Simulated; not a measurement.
# GdGe: what the fields show

```
CELL_PARAMETERS angstrom
0.00000 0.00000 -4.00180
-4.29350 0.00000 0.00000
0.00000 10.87174 0.00000
ATOMIC_POSITIONS crystal
Gd 0.00000 0.50000 0.35912
Gd 0.00000 0.00000 0.85912
Gd 0.50000 0.50000 0.64088
Gd 0.50000 0.00000 0.14088
Ge 0.00000 0.50000 0.08044
Ge 0.00000 0.00000 0.58044
Ge 0.50000 0.50000 0.91956
Ge 0.50000 0.00000 0.41956
```

Space group Cmcm; a structure from a database of computed crystals, not necessarily the ambient phase; spin-polarised.

Method: DFT, PBE, PAW with the program's default frozen-core files, scalar-relativistic.

In a PAW calculation such maps are meaningful between the atoms, not at the nuclei.

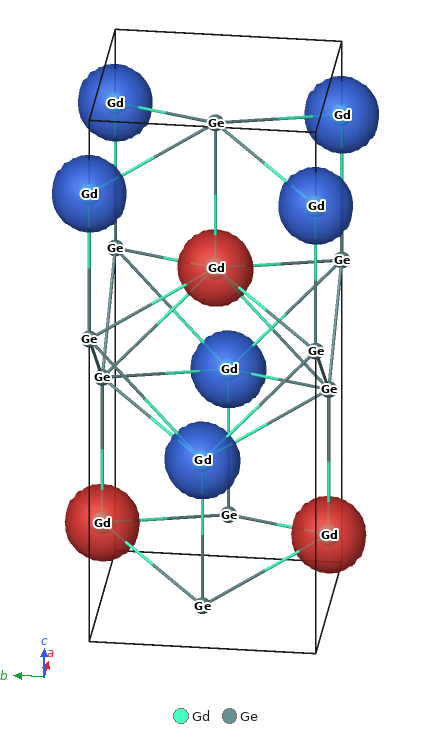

Figure 1. Isosurfaces of the spin density (up minus down) at +1 (blue) and −1 e/Å³ (red), seen at an oblique angle. Sticks mark near contacts.

Q: Which atoms carry the moments, and with what signs?

A: The spin density sits on Gd: +7.0 μB (×2) and −7.0 μB (×2) in one cell of 8 atoms: antiferromagnetic in this solution, which needn't be the ground state, with every nearest magnetic neighbour opposed. The cell of the calculation (4 atoms) carries 0.0 μB of net spin moment.

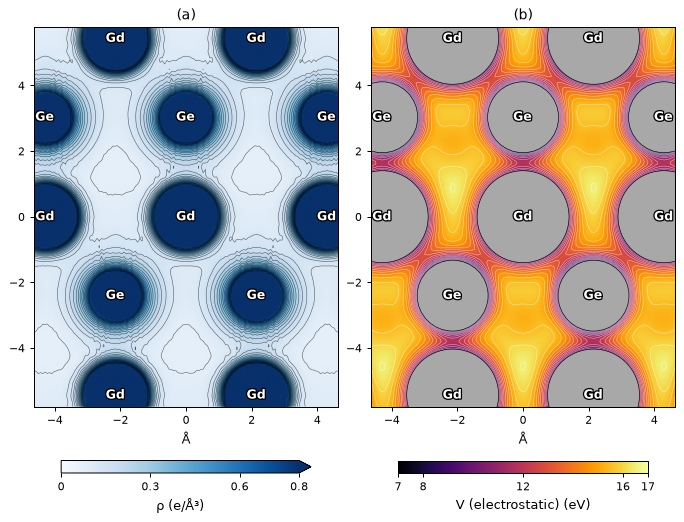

Figure 2. (a) valence electron density; (b) electrostatic potential energy of an electron on the (100) plane of the cell of the magnetic structure. Grey discs cover the atomic cores in the potential map.

Q: What do the fields say about this system?

A: The plane passes through Gd and Ge nuclei. Gd–Ge (3.03 Å): ρ at the midpoint is about 0.19 e/Å³. Gd–Ge (3.22 Å): the density is about 0.15 e/Å³ at the midpoint. Between the atoms the lowest density in this plane is 0.07 e/Å³. Outside the cores the potential energy rises away from the atoms and is highest about 2.3 Å from the nearest atoms; its zero is arbitrary.

Q: Does the calculation make it a metal, or give it a gap?

A: It is metallic or semimetallic at this level of theory: no gap opens.

The run behind this (4 atoms in its input) took 4.8 min on 2 threads of Arm Neoverse V1, with a peak memory of 1.5 GiB. Launch command: `dft run input.yaml --threads 2 --pin off --max-ram 6144MiB --backend cpu --events-out ev --progress --plain --runs-dir out`. The host was shared, and the program was a development build.
